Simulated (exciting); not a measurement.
# X-ray absorption near the Al K edge of AlN, electron and core hole interacting

AlN in the cubic space group Fm3̄m, a = 3.956 Å. The absorbing Al atom has six N at 1.98 Å as nearest neighbours. The Al K edge comes from the Bethe–Salpeter equation on LDA bands in exciting, an all-electron program, with 9 empty bands on 6 × 6 × 6 k-points and a Lorentzian half width of 0.45 eV. The legend names which part of the interaction between the excited electron and the core hole is kept.

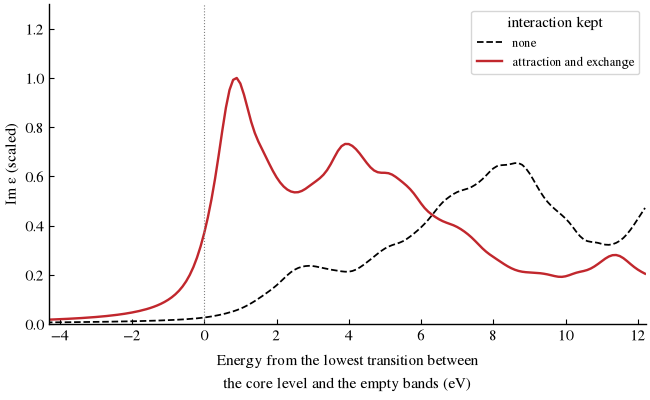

In the range drawn the curve without any interaction is highest at 8.6 eV, the one with the full interaction at 0.9 eV. Of the absorption drawn, the part below 3 eV rises from 10 to 40 %: the attraction between the electron and the hole moves weight down. The first bright line lies 0.1 eV below the plot's zero, too little on such a mesh to tell whether the core hole binds the electron. On 216 k-points such energies aren't converged. Absolute edge energies aren't given, since Kohn–Sham levels miss them by far. This is not the usual form of AlN, which has the space group P6₃mc.

Unless a measurement is named, the values are calculated.

Wall times in the study that this comes from, which may hold more runs than are used here (exciting, LDA, LAPW, AlN, 2 atoms, k-mesh 6×6×6), on shared hosts:

| run | empty bands | hardware | runs | wall time |
| --- | --- | --- | --- | --- |
| SCF | – | 2 MPI ranks of Arm Neoverse V1 | 2 | 10 to 12 s each |
| core-level BSE | 9 | 2 MPI ranks of Arm Neoverse V1 | 1 | 15 min |
| independent-particle core spectrum, from stored matrix elements | 9 | 2 threads of Arm Neoverse V1 | 1 | 1.5 s |

Each time is that of one step. Some steps read the files of earlier runs, which need not all be listed here.
